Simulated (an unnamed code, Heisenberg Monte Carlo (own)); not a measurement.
**hypothetical CaCo2Bi2: the spin model worked by hand**

The couplings of hypothetical CaCo2Bi2 come from one DFT run. What ordering temperature do they give in mean field, and can the program's values be reproduced by hand?

Main program and level: unnamed code; PBE; plane-wave spin-polarised DFT, collinear, default PAW files, exchange couplings from one run's states.

In doubt: couplings from runs with rigid moments are approximate, which bears on exchange couplings and what follows from them.

## 1. Starting point

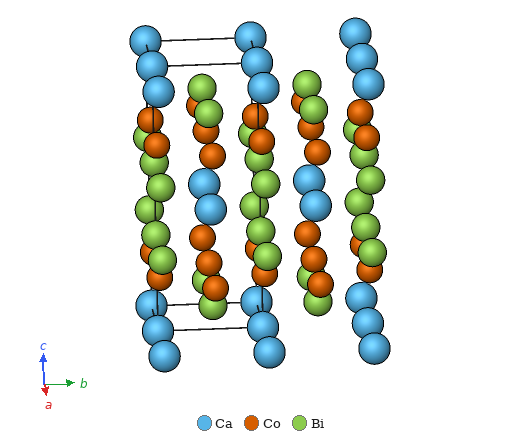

The cell as given, slightly off an axis (calcium blue, cobalt orange, bismuth green). 2×2×1 cells are drawn. This picture shows the conventional cell, with its axes. Some periodic images of atoms are drawn too.

## 2. The couplings

input.yaml reads:

```yaml
crystal:
  lattice:
    - [-2.22300924, 2.22300924, 5.75984479]
    - [2.22300924, -2.22300924, 5.75984479]
    - [2.22300924, 2.22300924, -5.75984479]
  atoms:
    - { symbol: Ca, position: [0.0, 0.0, 0.0] }
    - { symbol: Co, position: [0.75, 0.25, 0.5], spin: 0.8 }
    - { symbol: Co, position: [0.25, 0.75, 0.5], spin: 0.8 }
    - { symbol: Bi, position: [0.36301721, 0.36301721, 0.0] }
    - { symbol: Bi, position: [0.63698279, 0.63698279, 0.0] }
magnetization:
  spin_polarized: true
kpoints:
  mp_grid: { grid: [12, 12, 12] }
  band_path:
    path:
      - [0.0, 0.0, 0.0]
      - [0.0, 0.0, 0.5]
      - [0.25, 0.25, 0.25]
      - [0.0, 0.5, 0.0]
      - [0.0, 0.0, 0.0]
      - [0.5, 0.5, -0.5]
      - [0.2872392549, 0.7127607451, -0.2872392549]
    npoints: 11
hamiltonian:
  xc: pbe
scf:
  occupations: { method: fermi_dirac, width: 0.1 }
  lower_state_search: "off"
output:
  write_bands: true
  eigenstates:
    nscf_kmesh: { grid: [12, 12, 12] }
    top_band: c74
    exchange_couplings: { magnetic: [{ species: Co }] }
checkpoint:
  read: ground.run
```

Run with:

```
$ dft run input.yaml --threads 2 --pin off --max-ram 5120MiB --backend cpu --events-out ev --progress --plain --runs-dir out
```

Numbers of over 12 decimals in the logs are rounded to 6 here.

Log:

```text
[...]
k-point 0 ↑: bands = [... 33 lower, 10.9546, 10.9684, 11.0824, 11.0824, 12.6587, 13.2287, 13.2287, 13.2480, ... 5 higher]
  k-point 1 ↑: bands = [... 33 lower, 10.8185, 10.9307, 11.0316, 11.2102, 12.2656, 12.5325, 13.7387, 13.9872, ... 5 higher]
  k-point 2 ↑: bands = [... 33 lower, 10.8021, 10.8366, 10.9119, 11.2861, 11.8272, 12.0920, 14.3131, 14.4550, ... 5 higher]
  k-point 162 ↓: bands = [... 33 lower, 11.6545, 11.6545, 12.3754, 12.4364, 12.4641, 13.2044, 13.5768, 14.3336, ... 5 higher]
[key lines of the parts left out:]
SCF converged after 3 iterations
Magnetization: 1.6413 μB (37.8206 up, 36.1794 down)
Free energy (F): -36862.211765 eV
Fermi energy:    11.993283 eV
```

Wall time 4.4 min (2 threads of Arm Neoverse V2, shared host); peak memory 2.3 GiB.

No rotation is typed; constrained moments failed or did not fit here, and the run fell back to rigid ones.

This run about the ferromagnetic state, at rigid moments, gave the couplings below. The convention is E = −Σ J_ij e_i·e_j over ordered pairs of unit vectors, so every pair counts twice and J > 0 favours parallel moments. The Co atoms that carry the moments see the same couplings, so one of them stands for all; s is +1 for neighbours whose moment is parallel in this state and −1 for opposed ones.

```tsv
distance (Å)	neighbours z	s	J (meV)
3.14	4	+1	6.18
4.45	4	+1	-0.718
5.76	2	+1	0.249
6.29	4	+1	1.38
6.56	8	+1	0.0791
7.03	8	+1	-0.159
7.28	4	+1	-0.073
7.28	4	+1	0.271
8.53	8	+1	0.115
8.89	4	+1	0.0773
9.09	16	+1	0.0115
```

Shells beyond 9.09 Å are left out: from this cut on the running sum stays, over the next shells, within 2.5 % of the sum out to 11.5 Å, so closeness to the program's value is partly built in; the exercise shows the formula.

## 3. The molecular field

Replace the neighbours of one spin by their thermal mean, ⟨e_j⟩ = s_j m ẑ. Since each pair enters the energy twice, the spin feels E = −h e_z with h = 2 J₀ m and J₀ = Σ z s J. A classical unit vector in this field has m = L(h/k_BT), and the Langevin function starts as L(x) ≈ x/3. A solution with m ≠ 0 first appears where 2 J₀/(3 k_BT) = 1.

| distance (Å) | z × s × J | term (meV) | running J₀ (meV) | 2 J₀/3k_B (K) |
| --- | --- | --- | --- | --- |
| 3.14 | 4 × (+1) × (6.18) | 24.7 | 24.7 | 191 |
| 4.45 | 4 × (+1) × (-0.718) | -2.87 | 21.8 | 169 |
| 5.76 | 2 × (+1) × (0.249) | 0.498 | 22.3 | 173 |
| 6.29 | 4 × (+1) × (1.38) | 5.52 | 27.9 | 216 |
| 6.56 | 8 × (+1) × (0.0791) | 0.633 | 28.5 | 220 |
| 7.03 | 8 × (+1) × (-0.159) | -1.27 | 27.2 | 211 |
| 7.28 | 4 × (+1) × (-0.073) | -0.292 | 26.9 | 208 |
| 7.28 | 4 × (+1) × (0.271) | 1.08 | 28.0 | 217 |
| 8.53 | 8 × (+1) × (0.115) | 0.92 | 28.9 | 224 |
| 8.89 | 4 × (+1) × (0.0773) | 0.309 | 29.2 | 226 |
| 9.09 | 16 × (+1) × (0.0115) | 0.184 | 29.4 | 228 |

With k_B = 0.08617 meV/K: T = 2 × 29.43 / (3 × 0.08617) = 228 K. The program, summing all shells, gives 230 K.

## 4. A check against total energies

The energy of a collinear order is −Σ z s J a spin, with the signs s of that order. Summed by program over every pair out to 11.5 Å, against the free energies of self-consistent runs at a smearing of 0.1 eV (meV a magnetic atom, above «ferro ++»; q in fractions of the reciprocal vectors of the smallest cell):

| typed order | from the couplings | self-consistent | largest moment (μB) |
| --- | --- | --- | --- |
| antiferro q=(0,0,1/2) +−+− | 20.8 | 23.7 | 0.83 |
| antiferro q=(0,0,1/2) +−−+ | 21.7 | 24.1 | 0.83 |

## 5. Outcome

* J₀ from the table: 29.4 meV
* mean-field temperature by hand: 228 K
* mean-field temperature of the program: 230 K

The table gives J₀ = 29.4 meV and a mean-field temperature of 228 K, 0.80 % from the program's value. Summed by distance, the neighbours at 3.14 Å support the order most, with 24.7 meV. The negative terms, 3 of 11, work against the order and lower J₀ by 4.44 meV together. The couplings miss the energies of the other orders by up to 12 %; leaving out the last 1 Å of pairs moves the sums by up to 0.434 meV. Fluctuations lower the estimate: 151 K by Tyablikov, 152 K by Monte Carlo (own code), smoothed heat-capacity peak and 168 K by its susceptibility peak, against 230 K in mean field.

What this leaves open: Couplings at another state differ pair by pair by 28 % of their summed size (both at rigid moments), so a Heisenberg model is only rough here. This exercise is set only for crystals whose listed pairs give the program's mean-field value within 4 %, so that agreement is no test of the method. Temperatures are for classical spins of fixed length. Couplings at rigid moments can miss size and sign. The program's own search for lower states was off in the run that this rests on. The compound is invented; its stability against other structures was not tested.

[Logs and program files are shortened in this print: banners, set-up blocks, solver, clock and traceback lines can be left out without a mark of their own.]

[Logs are printed without paths, hosts, clocks, repeated set-up lines and the standing remarks that a program may print on its own settings, such as how far it seeks lower states.]

[Hosts, paths, dates, database ids (printed as entryN), source tags and the programs' standing remarks are cut or masked in the printed files.]

[Where a cell is said to come from a database of computed structures, the database is the Materials Project.]
